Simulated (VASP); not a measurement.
# How the atoms of SrFe₂As₂ vibrate

SrFe₂As₂, tetragonal, space group I4/mmm (No. 139), a = 3.969 Å and c = 11.601 Å. The arrows show how the atoms move in three of the vibrations at the zone centre; half a period later all arrows turn round. Modes computed with PBE in VASP (10 × 10 × 10 k-points), at the computed lattice constants.

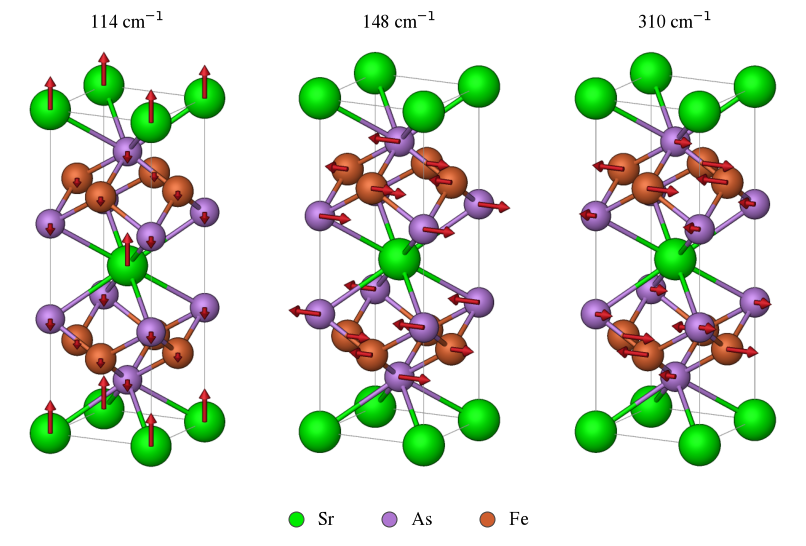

- The mode at 114 cm⁻¹: Sr has 75 % of the kinetic energy.
- The mode at 148 cm⁻¹ is twofold, so the motion can also point elsewhere; in it the Sr atom stays at rest and the As atoms and the Fe atoms move.
- The mode at 310 cm⁻¹ is twofold, so the motion can also point elsewhere; in it the Sr atom stays at rest and the As atoms and the Fe atoms move.

The run is spin-polarised.

Run time: 7.4 min on 8 MPI ranks of Intel Xeon 6975P-C (Granite Rapids), shared host (VASP, finite displacements, PBE, spin-polarised, SrFe2As2, 5 atoms, k-mesh 10×10×10, cutoff 450 eV).
